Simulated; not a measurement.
Input of the run:

```
crystal:
  lattice:
    - [6.3058975174, 0.0, 0.0]
    - [-3.1529487587, 5.4610674438, 0.0]
    - [0.0, 0.0, 23.1595323976]
  atoms:
    - { symbol: S, position: [0.6666666667, 0.3333333333, 0.3454301177] }
    - { symbol: S, position: [0.6666666667, 0.8333333333, 0.3454301177] }
    - { symbol: S, position: [0.1666666667, 0.3333333333, 0.3454301177] }
    - { symbol: S, position: [0.1666666667, 0.8333333333, 0.3454301177] }
    - { symbol: Mo, position: [0.3335049481, 0.1671649088, 0.4131386861] }
    - { symbol: Mo, position: [0.3338052131, 0.6667449526, 0.4131419539] }
    - { symbol: Mo, position: [0.8332101279, 0.1666987168, 0.4131288859] }
    - { symbol: Mo, position: [0.8328307891, 0.6661447703, 0.4131284465] }
    - { symbol: S, position: [0.6660511212, 0.3327664184, 0.4808718711] }
    - { symbol: S, position: [0.6674765559, 0.8333475873, 0.4808275129] }
    - { symbol: S, position: [0.1666238362, 0.3339972363, 0.4807994642] }
    - { symbol: S, position: [0.1665563328, 0.8333791011, 0.4805262832] }
basis:
  ecutwfc: 420
kpoints:
  mp_grid: { grid: [3, 3, 1] }
hamiltonian:
  xc: pbe
  dispersion: d3bj
scf:
  occupations: { method: gaussian, width: 0.05 }
output:
  forces: true
  eigenvalues: true
  write_density: true
  volumetric_format: npy
efield:
  axis: 3
  dipole_correction: true
  ramp_width: 0.04
```

Launched with:
```bash
dft run input.yaml --threads 4 --pin off --max-ram 10240MiB --backend cpu --events-out ev --progress --plain --runs-dir out
```

What does the potential across the slab give for the band edges against vacuum?

From the vacuum level at the right face the ionisation potential is 5.92 eV and the electron affinity 4.14 eV; the left face gives the same. The slab's gap, their difference before rounding, is 1.78 eV. The two vacuum levels agree, so the slab has no net dipole along its normal. The outermost atoms are 3.1 Å apart, which leaves 20.0 Å of vacuum in a cell 23.2 Å high.

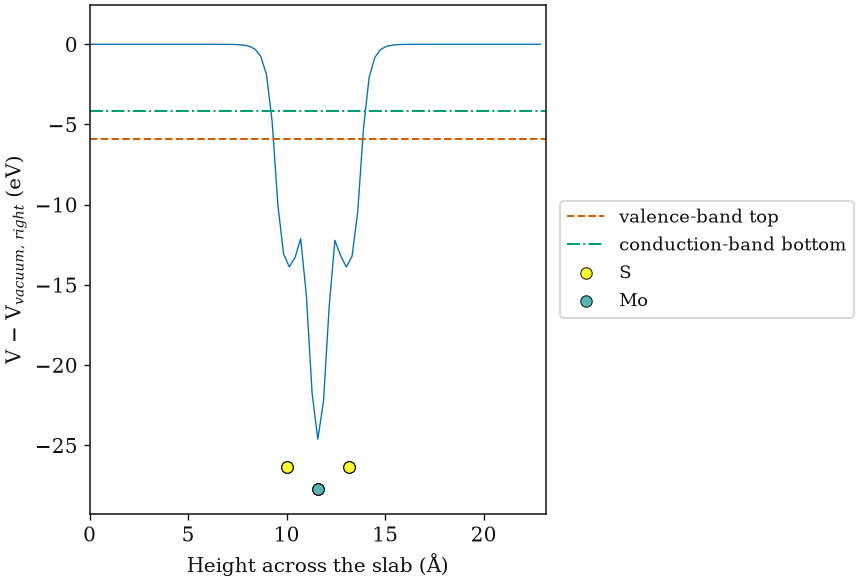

Plane-averaged electrostatic potential energy of an electron across the slab; circles at the bottom mark the heights of the atoms.

Timing: the PBE+D3(BJ) single point behind this (12 atoms in its input) took 9 s on 4 threads of Intel Xeon Platinum 8488C (Sapphire Rapids), with a peak memory of 1.4 GiB. The host was shared, so the time is rough. The program was a development build.
